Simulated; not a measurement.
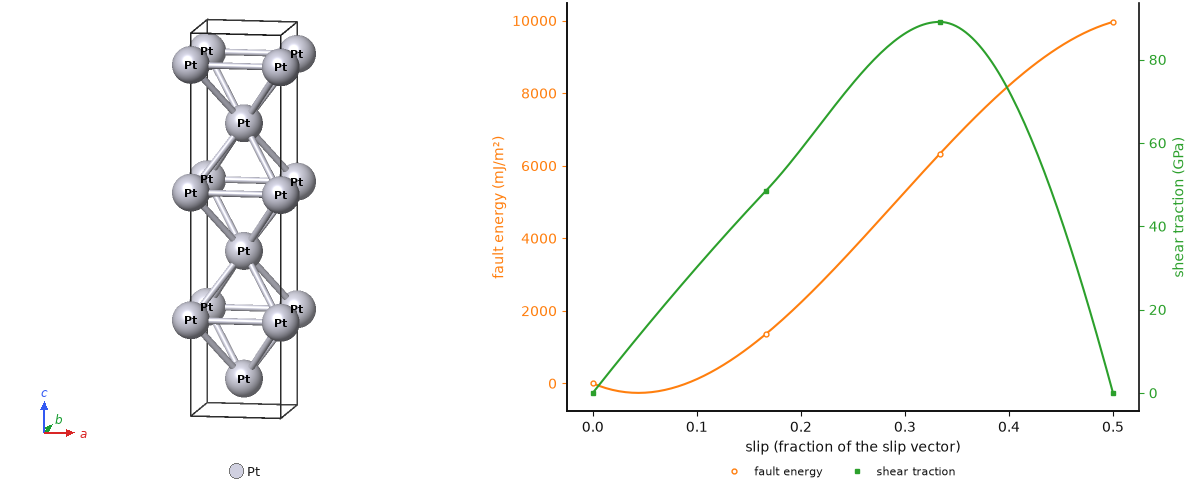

The picture above shows the fault energy and shear traction against slip for Pt, space group Fm-3m (No. 225). The cell is drawn beside the plot.

Structure:
```xyz
6
Lattice="-1.9590 -1.9590 0.0000 1.9590 -1.9590 0.0000 0.0000 0.0000 11.7542" Properties=species:S:1:pos:R:3 pbc="T T T"
Pt    0.0000    0.0000   10.7745
Pt    0.0000   -1.9590    0.9793
Pt    0.0000    0.0000    2.9383
Pt    0.0000   -1.9590    4.8974
Pt    0.0000    0.0000    6.8564
Pt    0.0000   -1.9590    8.8154
```

Calculation: rigid slide of a crystal across a plane by tilting cell vector c, one fault a cell, unrelaxed, by plane-wave density functional theory with PAW datasets, free energies less that of the undisturbed cell; scalar-relativistic. Level: PBEsol, no spin polarisation.

- wave cutoff: 420 eV
- k mesh: 21×21×5
- occupations: Gaussian
- smearing width: 0.15 eV
- k shift: (0, 0, 0) (mesh steps)
- start: relaxed
- height of the cut: 0 (fraction of cell vector c)
- slip vector: (1, -1) (multiples of cell vectors a and b)

**How high is the barrier to slip, and is there a metastable fault?**

The highest fault energy among the points, the barrier to rigid slip along this vector, is 9960 mJ/m² at slip 0.5, half-way along the vector; no local minimum, hence no metastable fault, shows among the points.

**How does the shear traction vary with slip?**

It goes from 0.00 GPa at slip 0.0000 to 0.00 GPa at 0.5000, not monotonically, with a high of 89.05 GPa at 0.3333.

Timing: 4 of the runs behind this (PBEsol single point; inputs of 6 atoms) needed 21 to 72 s of wall time each, on 2 threads of Arm Neoverse V2. Launch command: `dft run input.yaml --threads 2 --pin off --max-ram 5120MiB --backend cpu --events-out ev --progress --plain --runs-dir out`. The hosts were shared, and the program was a development build.
